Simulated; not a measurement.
# PbAuCl3: a trial structure relaxed, part 2 of 2

Where does this trial cell of PbAuCl3 go when cell and atoms are let free?

DFT PBE, scalar-relativistic, plane waves, PAW.

### Step 4. Final relaxation

Contents of input.yaml:

```yaml
crystal:
  lattice:
    - [5.02473823, 0.0, 0.0]
    - [0.0, 5.02473823, 0.0]
    - [0.0, 0.0, 5.02473823]
  atoms:
    - { symbol: Pb, position: [0.0, 0.0, 0.0] }
    - { symbol: Au, position: [0.5, 0.5, 0.5] }
    - { symbol: Cl, position: [0.5, 0.0, 0.5] }
    - { symbol: Cl, position: [0.0, 0.5, 0.5] }
    - { symbol: Cl, position: [0.5, 0.5, 0.0] }
basis:
  ecutwfc: 420
kpoints:
  mp_grid: { grid: [8, 8, 8] }
hamiltonian:
  xc: pbe
scf:
  occupations: { method: gaussian, width: 0.1 }
output:
  forces: true
  stress: true
  eigenvalues: true
  write_density: true
  write_potential: true
  elf: true
  volumetric_format: npy
relax:
  adjacent_minimum: "off"
  f_tol: 0.01
  max_steps: 80
  cell: { stress_tol: 0.05 }
```

Started as:

```
> dft run input.yaml --threads 1 --pin off --max-ram 2560MiB --backend cpu --events-out ev --progress --plain --runs-dir out
```

Log:

```text
Warning: RAYON_NUM_THREADS=1 ignored (pool sized by the plan → 1); use --threads N
Engine: dft, aarch64-unknown-linux-gnu
Pseudopotentials: kind: paw
Pseudopotential: Pb, paw, valence charge 14, recommended cutoff 420 eV (normal), Pb.paw
Pseudopotential: Au, paw, valence charge 19, recommended cutoff 420 eV (normal), Au.paw
Pseudopotential: Cl, paw, valence charge 7, recommended cutoff 420 eV (normal), Cl.paw
Functional definition: PBE
  parameter kappa = 0.804
  parameter beta = 0.06672455060314922
  exchange = pbe_x(kappa = kappa, mu = beta*pi^2/3)
  correlation = pbe_c(beta = beta)
Crystal: 5 atoms, lattice volume = 126.865 Å³
Basis set: ecut = 420 eV, 2517 PW (Γ), exchange–correlation on 72×72×72 points (8 copies of the dense FFT grid, shifted against one another)
Bands: 33, of which v1, the nominal top of the filled ones, is band 27 counted from 1 (26 counted from 0)
Symmetry: 48 space group operations
Space group: Pm-3m (ITA 221), of the structure as read, at distance tolerance 5.0e-5 Å
k-points: 35 of 512
Non-local potential: Pb, projectors of the file, l = 0: 2, l = 1: 2, l = 2: 2, l = 3: 2
Non-local potential: Au, projectors of the file, l = 0: 3, l = 1: 2, l = 2: 2, l = 3: 1
Non-local potential: Cl, projectors of the file, l = 0: 2, l = 1: 2, l = 2: 2
PAW form: soft (Blöchl's): semilocal exchange-correlation on the pseudo side does not see the compensation charge
PAW one-centre angular grid: Pb, 590 points (default); XC on 64 Gauss nodes
PAW one-centre angular grid: Au, 590 points (default); XC on 64 Gauss nodes
PAW one-centre angular grid: Cl, 110 points (default); XC on 64 Gauss nodes
Initial density: superposition of atomic densities (neutral atoms: chi_scale 0, normalization atom), corrected by the library's trained network
Initial wavefunctions: pseudopotential atomic-orbital guess
Functional: x = pbe(κ = 0.804, μ = 0.2195149727645171), c = pbe(β = 0.06672455060314922)
SCF iter   1: F=—  HF=-28295.668483 eV  |F-HF|=—  |Δ(HF+E_count)|=         —  Δρ=8.17e-3  dr2=1.67e-1  ethr=1.77e-3  ⟨swp⟩=7.1  Hψ=5034  notcnv=0
preconditioner: auto → LDOS  [metal: Δε(μ)=0.050 eV  Ē_g=12.118 eV  σ=0.100 eV  W_gap=0.27  n_scr=26 (ndim 8)  ℏωp=22.4 eV  f_vac=0.016  D(μ)=2.80/eV (n_scr^D=18)  β→1.0]
SCF iter   2: F=—  HF=-28295.643457 eV  |F-HF|=—  |Δ(HF+E_count)|=   2.50e-2  Δρ=2.45e-3  dr2=4.87e-3  ethr=3.10e-4  ⟨swp⟩=2.0  Hψ=1712  notcnv=0  defer=6
SCF iter   3: F=—  HF=-28295.643890 eV  |F-HF|=—  |Δ(HF+E_count)|=   4.33e-4  Δρ=1.40e-3  dr2=3.35e-3  ethr=9.02e-6  ⟨swp⟩=2.0  Hψ=2049  notcnv=0  defer=11
SCF iter   4: F=—  HF=-28295.643467 eV  |F-HF|=—  |Δ(HF+E_count)|=   4.23e-4  Δρ=4.65e-4  dr2=3.99e-4  ethr=6.20e-6  ⟨swp⟩=1.1  Hψ=1122  notcnv=0  defer=10
SCF iter   5: F=—  HF=-28295.643431 eV  |F-HF|=—  |Δ(HF+E_count)|=   3.66e-5  Δρ=5.65e-5  dr2=3.14e-6  ethr=7.40e-7  ⟨swp⟩=2.0  Hψ=1378  notcnv=0  defer=9
SCF iter   6: F=—  HF=-28295.643373 eV  |F-HF|=—  |Δ(HF+E_count)|=   5.81e-5  Δρ=1.42e-5  dr2=2.91e-7  ethr=5.82e-9  ⟨swp⟩=2.0  Hψ=2063  notcnv=0  defer=9
SCF iter   7: F=-28295.643373 eV  HF=-28295.643373 eV  |F-HF|=5.79e-8  |Δ(HF+E_count)|=   2.43e-9  Δρ=6.19e-6  dr2=6.99e-8  ethr=1.85e-10  ⟨swp⟩=13.1  Hψ=8205  notcnv=0
SCF 1 converged in 7 iterations: F = -28295.643373 eV  dr2 = 6.99e-8
relax step   1: F+E_penalty+E_count = -28295.64337265 eV  Δ(F+E_penalty+E_count) = +0.000e0 eV  max|allowed force component| = 1.212e-29 eV/Å  Δτ_max = 0.0000 Å  P = +3.047 GPa  Ω = 126.865 Å³  (7 SCF iters, dr2 threshold 1.00e-7 eV, accepted)
Crystal: 5 atoms, lattice volume = 134.103 Å³
Basis set: ecut = 420 eV, 2601 PW (Γ), exchange–correlation on 72×72×72 points (8 copies of the dense FFT grid, shifted against one another)
Initial density: handed on by an earlier stage of this run
Initial wavefunctions: those handed on with the density
iter 1 solved again at ethr=2.43e-4 eV; its pass at ethr=3.10e-3 eV (dr2=1.31e-1 eV) is discarded
SCF iter   1: F=—  HF=-28295.738047 eV  |F-HF|=—  |Δ(HF+E_count)|=         —  Δρ=5.47e-3  dr2=1.34e-1  ethr=2.43e-4  ⟨swp⟩=1.0  Hψ=5811  notcnv=0
preconditioner: auto → LDOS  [metal: Δε(μ)=0.060 eV  Ē_g=11.868 eV  σ=0.100 eV  W_gap=0.31  n_scr=26 (ndim 8)  ℏωp=21.7 eV  f_vac=0.019  D(μ)=3.23/eV (n_scr^D=18)  β→1.0]
SCF iter   2: F=—  HF=-28295.718164 eV  |F-HF|=—  |Δ(HF+E_count)|=   1.99e-2  Δρ=1.46e-3  dr2=4.95e-3  ethr=2.43e-4  ⟨swp⟩=1.2  Hψ=1162  notcnv=0
SCF iter   3: F=—  HF=-28295.718758 eV  |F-HF|=—  |Δ(HF+E_count)|=   5.94e-4  Δρ=6.10e-4  dr2=6.05e-4  ethr=9.17e-6  ⟨swp⟩=2.7  Hψ=2002  notcnv=0
SCF iter   4: F=—  HF=-28295.718752 eV  |F-HF|=—  |Δ(HF+E_count)|=   6.21e-6  Δρ=1.88e-4  dr2=5.38e-5  ethr=1.12e-6  ⟨swp⟩=2.4  Hψ=1927  notcnv=0
SCF iter   5: F=—  HF=-28295.718720 eV  |F-HF|=—  |Δ(HF+E_count)|=   3.16e-5  Δρ=3.72e-5  dr2=1.93e-6  ethr=9.96e-8  ⟨swp⟩=2.0  Hψ=2014  notcnv=0
SCF iter   6: F=-28295.718722 eV  HF=-28295.718722 eV  |F-HF|=8.60e-8  |Δ(HF+E_count)|=   1.29e-6  Δρ=9.57e-6  dr2=1.78e-7  ethr=9.26e-10  ⟨swp⟩=12.3  Hψ=8569  notcnv=0
SCF 2 converged in 6 iterations: F = -28295.718722 eV  dr2 = 1.78e-7
relax step   2: F+E_penalty+E_count = -28295.71872178 eV  Δ(F+E_penalty+E_count) = -7.535e-2 eV  max|allowed force component| = 1.909e-29 eV/Å  Δτ_max = 0.0000 Å  P = +0.458 GPa  Ω = 134.103 Å³  energy of the carried Pulay correction = -7.895e-4 eV  (6 SCF iters, dr2 threshold 5.00e-7 eV, accepted)
Crystal: 5 atoms, lattice volume = 135.470 Å³
iter 1 solved again at ethr=7.70e-6 eV; its pass at ethr=3.10e-3 eV (dr2=4.16e-3 eV) is discarded
SCF iter   1: F=—  HF=-28295.721367 eV  |F-HF|=—  |Δ(HF+E_count)|=         —  Δρ=1.01e-3  dr2=4.47e-3  ethr=7.70e-6  ⟨swp⟩=2.0  Hψ=5536  notcnv=0
preconditioner: auto → LDOS  [metal: Δε(μ)=0.077 eV  Ē_g=11.806 eV  σ=0.100 eV  W_gap=0.40  n_scr=26 (ndim 8)  ℏωp=21.6 eV  f_vac=0.020  D(μ)=3.41/eV (n_scr^D=26)  β→1.0]
SCF iter   2: F=—  HF=-28295.720759 eV  |F-HF|=—  |Δ(HF+E_count)|=   6.08e-4  Δρ=2.36e-4  dr2=7.15e-5  ethr=7.70e-6  ⟨swp⟩=1.1  Hψ=1160  notcnv=0
SCF iter   3: F=—  HF=-28295.720747 eV  |F-HF|=—  |Δ(HF+E_count)|=   1.21e-5  Δρ=1.59e-4  dr2=4.91e-5  ethr=1.32e-7  ⟨swp⟩=2.0  Hψ=2065  notcnv=0
SCF iter   4: F=—  HF=-28295.720742 eV  |F-HF|=—  |Δ(HF+E_count)|=   4.60e-6  Δρ=3.26e-5  dr2=1.49e-6  ethr=9.08e-8  ⟨swp⟩=2.8  Hψ=2172  notcnv=0
SCF iter   5: F=-28295.720743 eV  HF=-28295.720743 eV  |F-HF|=7.77e-9  |Δ(HF+E_count)|=   8.40e-7  Δρ=7.87e-6  dr2=1.31e-7  ethr=9.26e-10  ⟨swp⟩=10.9  Hψ=8349  notcnv=0
SCF 3 converged in 5 iterations: F = -28295.720743 eV  dr2 = 1.31e-7
relax step   3: F+E_penalty+E_count = -28295.72074297 eV  Δ(F+E_penalty+E_count) = -2.021e-3 eV  max|allowed force component| = 7.415e-30 eV/Å  Δτ_max = 0.0000 Å  P = +0.053 GPa  Ω = 135.470 Å³  energy of the carried Pulay correction = -9.338e-4 eV  (5 SCF iters, dr2 threshold 5.00e-7 eV, accepted)
Crystal: 5 atoms, lattice volume = 135.651 Å³
iter 1 solved again at ethr=1.34e-7 eV; its pass at ethr=3.10e-3 eV (dr2=7.25e-5 eV) is discarded
SCF iter   1: F=—  HF=-28295.720795 eV  |F-HF|=—  |Δ(HF+E_count)|=         —  Δρ=1.35e-4  dr2=7.84e-5  ethr=1.34e-7  ⟨swp⟩=2.0  Hψ=5469  notcnv=0
preconditioner: auto → LDOS  [metal: Δε(μ)=0.076 eV  Ē_g=11.798 eV  σ=0.100 eV  W_gap=0.38  n_scr=26 (ndim 8)  ℏωp=21.6 eV  f_vac=0.020  D(μ)=3.67/eV (n_scr^D=26)  β→1.0]
SCF iter   2: F=—  HF=-28295.720754 eV  |F-HF|=—  |Δ(HF+E_count)|=   4.06e-5  Δρ=3.08e-5  dr2=1.51e-6  ethr=1.34e-7  ⟨swp⟩=1.0  Hψ=1155  notcnv=0
SCF iter   3: F=—  HF=-28295.720755 eV  |F-HF|=—  |Δ(HF+E_count)|=   1.05e-6  Δρ=2.09e-5  dr2=8.50e-7  ethr=2.80e-9  ⟨swp⟩=2.0  Hψ=2064  notcnv=0
SCF iter   4: F=—  HF=-28295.720755 eV  |F-HF|=—  |Δ(HF+E_count)|=   6.42e-8  Δρ=4.30e-6  dr2=2.53e-8  ethr=1.57e-9  ⟨swp⟩=2.8  Hψ=2164  notcnv=0
SCF iter   5: F=-28295.720755 eV  HF=-28295.720755 eV  |F-HF|=2.55e-10  |Δ(HF+E_count)|=   1.35e-8  Δρ=9.07e-7  dr2=1.89e-9  ethr=1.30e-11  ⟨swp⟩=7.6  Hψ=6499  notcnv=0
SCF 4 converged in 5 iterations: F = -28295.720755 eV  dr2 = 1.89e-9
relax step   4: F+E_penalty+E_count = -28295.72075507 eV  Δ(F+E_penalty+E_count) = -1.210e-5 eV  max|allowed force component| = 5.764e-29 eV/Å  Δτ_max = 0.0000 Å  P = +0.002 GPa  Ω = 135.651 Å³  energy of the carried Pulay correction = -9.527e-4 eV  (5 SCF iters, dr2 threshold 7.01e-9 eV, accepted)
Initial wavefunctions: pseudopotential atomic-orbital guess (no wavefunctions were taken with the density)
iter 1 solved again at ethr=2.30e-7 eV; its pass at ethr=3.10e-3 eV (dr2=1.24e-4 eV) is discarded
SCF iter   1: F=—  HF=-28295.720962 eV  |F-HF|=—  |Δ(HF+E_count)|=         —  Δρ=1.70e-4  dr2=2.62e-6  ethr=2.30e-7  ⟨swp⟩=3.0  Hψ=7765  notcnv=0
preconditioner: auto → LDOS  [metal: Δε(μ)=0.073 eV  Ē_g=11.797 eV  σ=0.100 eV  W_gap=0.37  n_scr=26 (ndim 8)  ℏωp=21.6 eV  f_vac=0.020  D(μ)=3.72/eV (n_scr^D=26)  β→1.0]
SCF iter   2: F=—  HF=-28295.721669 eV  |F-HF|=—  |Δ(HF+E_count)|=   7.07e-4  Δρ=2.28e-5  dr2=4.56e-7  ethr=4.86e-9  ⟨swp⟩=2.0  Hψ=2105  notcnv=0
SCF iter   3: F=—  HF=-28295.721668 eV  |F-HF|=—  |Δ(HF+E_count)|=   3.90e-7  Δρ=5.83e-6  dr2=2.97e-8  ethr=8.44e-10  ⟨swp⟩=2.0  Hψ=2099  notcnv=0
SCF iter   4: F=—  HF=-28295.721669 eV  |F-HF|=—  |Δ(HF+E_count)|=   2.21e-7  Δρ=1.26e-6  dr2=1.54e-9  ethr=5.49e-11  ⟨swp⟩=2.0  Hψ=1961  notcnv=0
SCF iter   5: F=—  HF=-28295.721669 eV  |F-HF|=—  |Δ(HF+E_count)|=   4.54e-9  Δρ=3.93e-7  dr2=3.09e-10  ethr=2.86e-12  ⟨swp⟩=2.1  Hψ=1711  notcnv=0
SCF iter   6: F=-28295.721669 eV  HF=-28295.721669 eV  |F-HF|=3.64e-12  |Δ(HF+E_count)|=  1.75e-10  Δρ=6.01e-8  dr2=6.68e-12  ethr=1.00e-12  ⟨swp⟩=5.8  Hψ=5954  notcnv=0
SCF 5 converged in 6 iterations: F = -28295.721669 eV  dr2 = 6.68e-12
relax step   5: F+E_penalty+E_count = -28295.72166868 eV  Δ(F+E_penalty+E_count) = -9.136e-4 eV  max|allowed force component| = 5.822e-29 eV/Å  Δτ_max = 0.0000 Å  P = -0.000 GPa  Ω = 135.651 Å³  stress off target by 2.82e-4 GPa  SCF on the basis re-selected at this cell (its energy is not comparable with the rows above)  (6 SCF iters)
basis re-selected at this cell: Δ(F+E_penalty+E_count) = -9.136e-4 eV, ΔP = -0.002 GPa vs the last step (what re-selecting the basis moved, of the pressure what is left beyond the Pulay correction that the steps carried, after the strain that the cell walked since its last selection, with what the two solves' SCF thresholds leave and, on support functions, any second-order correction that the steps lacked; it is no measure of the basis error at this ecutwfc). This SCF's stress stands 2.82e-4 GPa from its target on what of the cell is left free (relax.cell.stress_tol is 5.00e-2 GPa) and its largest allowed force component is 5.82e-29 eV/Å (relax.f_tol is 1.00e-2 eV/Å): within both
SCF converged after 6 iterations
Free energy (F): -28295.721669 eV
Harris-Foulkes:  -28295.721669 eV  (|F-HF|=3.64e-12)
Internal energy: -28295.703078 eV  (E = F + TS)
E sigma→0 (E₀):  -28295.712374 eV
Entropy (-TS):   -0.018590 eV (-3.718 meV/atom)
Fermi energy:    7.295025 eV
--- Per-component energies (eV) ---
  E_band       = -566.530819
  E_kinetic    = 1370.089522
  E_local      = -5201.635688  (includes V_loc(G=0)·N_el)
  E_nonlocal   = 512.235217
  E_hartree    = 2102.194791
  E_xc         = -766.703925
  E_vxc        = -768.766754  (∫ρ·V_xc dr)
  E_paw        = -22087.932318  (= ΣΔE_a)
  E_vpaw       = -682.844308  (= ΣTr[D̂ρ^β])
  E_aug_tail   = 0.001714  (compensation charges beyond the density's cutoff)
  E_ewald      = -4223.952390
  E_smearing   = -0.018590  (= −TS)
  E_closure    = -0.000000  (closes the sum)
  Σ components = -28295.721669   (vs F -28295.721669, Δ=0.00e0)
--- Forces (eV/Å), atoms counted from 1 ---
  atom   1  Pb    -0.00000000    -0.00000000    -0.00000000
  atom   2  Au     0.00000000    -0.00000000     0.00000000
  atom   3  Cl     0.00000000    -0.00000000     0.00000000
  atom   4  Cl     0.00000000     0.00000000    -0.00000000
  atom   5  Cl     0.00000000     0.00000000     0.00000000
  max |Σ_I F_I| component: 8.89e-29 eV/Å
--- Stress (GPa, compression-positive) ---
       -0.000282      -0.000000       0.000000
       -0.000000      -0.000282      -0.000000
        0.000000      -0.000000      -0.000282
  P = ⅓ Tr σ = -0.0003 GPa (-0.003 kbar)
--- Band table (eV; the first three rows and the last of 35) ---
  k-point 0: bands = ["-97.6397", "-49.1442", "-49.1442", "-49.1442", "-11.6083", "-11.6083", "-11.6001", "-11.6001", "-11.6001", "-9.0779", "-8.3946", "-8.3946", "-1.9235", "1.8495", "1.8495", "1.8495", "3.5663", "3.5663", "3.5663", "3.7241", "3.7241", "3.7241", "3.8360", "3.8360", "3.8360", "4.0286", "4.0286", "7.0431", "8.6800", "8.6800", "8.6800", "11.9071", "11.9071"]
  k-point 1: bands = ["-97.6397", "-49.1442", "-49.1442", "-49.1442", "-11.6081", "-11.6077", "-11.6003", "-11.6003", "-11.6001", "-9.0501", "-8.4038", "-8.3943", "-1.9503", "1.6692", "1.8796", "1.8796", "3.2577", "3.2577", "3.3972", "3.5672", "3.6979", "3.8027", "3.8027", "4.0288", "4.0796", "4.0796", "4.5857", "7.4022", "8.3412", "8.5850", "8.5850", "12.0815", "12.1824"]
  k-point 2: bands = ["-97.6397", "-49.1443", "-49.1442", "-49.1442", "-11.6075", "-11.6063", "-11.6008", "-11.6008", "-11.6001", "-8.9767", "-8.4321", "-8.3935", "-2.0114", "1.2062", "1.9678", "1.9678", "2.9045", "2.9045", "3.3097", "3.5694", "3.6364", "3.8392", "3.8392", "4.0292", "4.4146", "4.4146", "4.9642", "7.6449", "8.3723", "8.3723", "8.4434", "12.5586", "12.7533"]
  k-point 34: bands = ["-97.6397", "-49.1443", "-49.1443", "-49.1443", "-11.6059", "-11.6059", "-11.6059", "-11.6010", "-11.6010", "-8.4588", "-8.4588", "-8.4588", "-1.9178", "-0.2109", "0.9769", "0.9769", "1.4614", "1.4614", "1.4614", "4.3765", "4.3765", "4.3765", "4.6622", "4.6622", "4.6622", "7.7781", "7.7781", "8.6803", "8.6803", "8.6803", "11.7951", "11.7951", "11.7951"]
--- Relaxed structure (4 steps of the walk, 4 accepted, 1 SCFs on fresh bases) ---
  F+E_penalty+E_count = -28295.72166868 eV   max|allowed force component| = 5.822e-29 eV/Å   (the final SCF, on the basis selected at the relaxed cell)
  cell:  # Å, volume = 135.6507 Å³
    - [5.1381564099137265, 6.41976648129078e-35, -2.5679065925163148e-34]
    - [-4.49383653690355e-34, 5.1381564099137265, 6.419766481290786e-35]
    - [-2.5679065925163148e-34, 0.0, 5.1381564099137265]
  atoms:
    - { symbol: Pb, position: [-7.985200158145393e-36, 2.5951900515627424e-37, 3.95267407820517e-36] }
    - { symbol: Au, position: [0.49999999999999994, 0.49999999999999994, 0.49999999999999994] }
    - { symbol: Cl, position: [0.49999999999999994, -4.83104609557417e-36, 0.49999999999999994] }
    - { symbol: Cl, position: [6.388160126379263e-36, 0.49999999999999994, 0.49999999999999994] }
    - { symbol: Cl, position: [0.49999999999999994, 0.49999999999999994, -1.6369660323852864e-36] }
```

Wall time 49 s (1 thread of Arm Neoverse V1, shared host); peak memory 0.46 GiB.

Relaxation path:

```csv
step,energy from step 1 (eV/cell),largest force component (eV/Å),pressure (GPa),volume (Å³)
1,0.0000,0.0000,3.05,126.86
2,-0.0753,0.0000,0.46,134.10
3,-0.0774,0.0000,0.05,135.47
4,-0.0774,0.0000,0.00,135.65
5,-0.0783,0.0000,0.00,135.65
```

Step 1 is the start. Step 5 repeats the geometry before it on a plane-wave basis chosen anew for that cell, so its energy need not be comparable with the rows above.

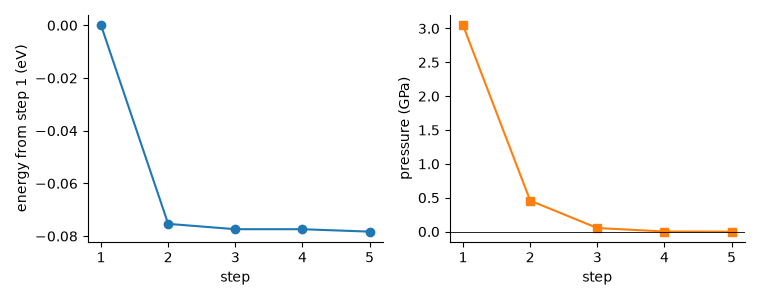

Energy and pressure along the relaxation.

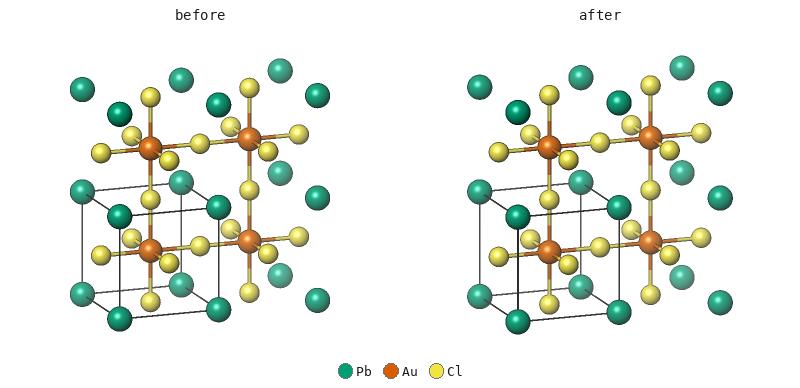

Before and after, at one scale.

|  | before | after | change |
| --- | --- | --- | --- |
| a (Å) | 5.025 | 5.138 | +2.3 % |
| b (Å) | 5.025 | 5.138 | +2.3 % |
| c (Å) | 5.025 | 5.138 | +2.3 % |
| volume (Å³/atom) | 25.37 | 27.13 | +6.9 % |
| shortest distance (Å) | 2.512 | 2.569 | +2.3 % |
| space group (0.01 Å) | Pm-3m | Pm-3m | same |

Forces and stress were held to the start's 48 operations: a distortion of lower symmetry was not tested.

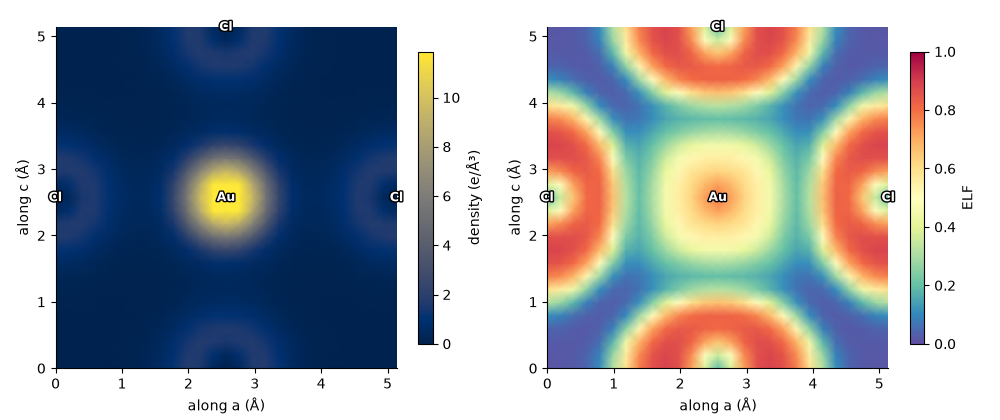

Density (left) and ELF (right) in a lattice plane of the grid's cell (edges 5.14 and 5.14 Å, at 0.500 of the third edge), which holds Au and Cl. Only atoms in the plane are labelled; the density scale stops at 11.87 e/Å³. Both are smooth fields of the valence electrons: close to the nuclei they are not physical.

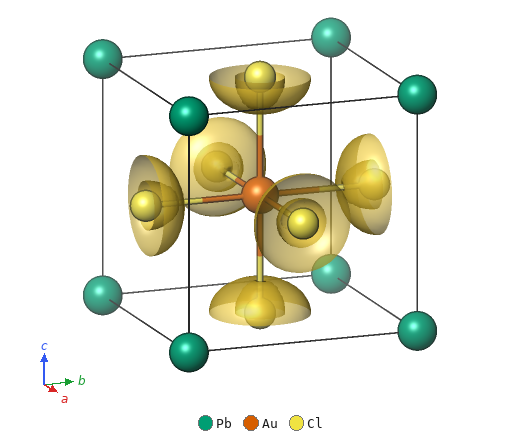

Surface of ELF = 0.83, drawn in one cell.

The highest ELF values outside the cores: 0.89 beside Cl, off the lines to its neighbours, 0.8 Å from Cl.

### Step 5. Relaxation repeated from the relaxed cell

Edit input.yaml of step 4 so:

```diff
@@ -2,5 +2,5 @@
   lattice:
-    - [5.02473823, 0.0, 0.0]
-    - [0.0, 5.02473823, 0.0]
-    - [0.0, 0.0, 5.02473823]
+    - [5.1381564099, 0.0, 0.0]
+    - [0.0, 5.1381564099, 0.0]
+    - [0.0, 0.0, 5.1381564099]
   atoms:
@@ -23,6 +23,2 @@
   eigenvalues: true
-  write_density: true
-  write_potential: true
-  elf: true
-  volumetric_format: npy
 relax:
```

Started as:

```
> dft run input.yaml --threads 1 --pin off --max-ram 2560MiB --backend cpu --events-out ev --progress --plain --runs-dir out
```

Log, shortened:

```text
Warning: RAYON_NUM_THREADS=1 ignored (pool sized by the plan → 1); use --threads N
[...]
Pseudopotentials: kind: paw
Pseudopotential: Pb, paw, valence charge 14, recommended cutoff 420 eV (normal), Pb.paw
Pseudopotential: Au, paw, valence charge 19, recommended cutoff 420 eV (normal), Au.paw
Pseudopotential: Cl, paw, valence charge 7, recommended cutoff 420 eV (normal), Cl.paw
Functional definition: PBE
[...]
Crystal: 5 atoms, lattice volume = 135.651 Å³
[...]
  F+E_penalty+E_count = -28295.72166868 eV   max|allowed force component| = 3.847e-29 eV/Å   (the final SCF, on the basis selected at the relaxed cell)
  cell:  # Å, volume = 135.6507 Å³
    - [5.1381564099, 0.0, 0.0]
    - [0.0, 5.1381564099, 0.0]
    - [0.0, 0.0, 5.1381564099]
  atoms:
    - { symbol: Pb, position: [0.0, 0.0, 0.0] }
    - { symbol: Au, position: [0.5, 0.5, 0.5] }
    - { symbol: Cl, position: [0.5, 0.0, 0.5] }
    - { symbol: Cl, position: [0.0, 0.5, 0.5] }
    - { symbol: Cl, position: [0.5, 0.5, 0.0] }
```

Run time: 20 s. Hardware: 1 thread of Arm Neoverse V1, shared host; peak memory 0.45 GiB.

Step by step:

```csv
step,energy from step 1 (eV/cell),largest force component (eV/Å),pressure (GPa),volume (Å³)
1,0.0000,0.0000,0.00,135.65
2,0.0000,0.0000,0.00,135.65
```

Step 1 is the start. Step 2 repeats the geometry before it on a plane-wave basis chosen anew for that cell, so its energy need not be comparable with the rows above.

|  | before | after | change |
| --- | --- | --- | --- |
| a (Å) | 5.138 | 5.138 | 0.0 % |
| b (Å) | 5.138 | 5.138 | 0.0 % |
| c (Å) | 5.138 | 5.138 | 0.0 % |
| volume (Å³/atom) | 27.13 | 27.13 | 0.0 % |
| shortest distance (Å) | 2.569 | 2.569 | 0.0 % |
| space group (0.01 Å) | Pm-3m | Pm-3m | same |

Forces and stress were held to the start's 48 operations: a distortion of lower symmetry was not tested.

### Step 6. Results

What follows sums up all 2 parts. Changes of volume or cell count from the first structure of part 1.

| quantity | value |
| --- | --- |
| symmetry at the end (tolerance 0.05 Å) | space group Pm-3m (No. 221) |
| conventional cell | a = 5.138 Å, b = 5.138 Å, c = 5.138 Å, α = 90.00°, β = 90.00°, γ = 90.00° |
| volume | 27.13 Å³/atom |
| energy over the elements (uncorrected; H, N, O, F and Cl as molecules) | -0.33 eV/atom |
| gap on the mesh | none (metal) |

**Reading.** The space group Pm-3m (No. 221) is kept, and the volume per atom grows by 6.9 % from the first guess. It lies below the elements, which doesn't yet make it stable: competing phases were not computed in this session. No finished test with a distortion of lower symmetry is shown, so the end may be a saddle point. Spin-orbit coupling is left out for Au, Pb. Other magnetic orders were not searched.
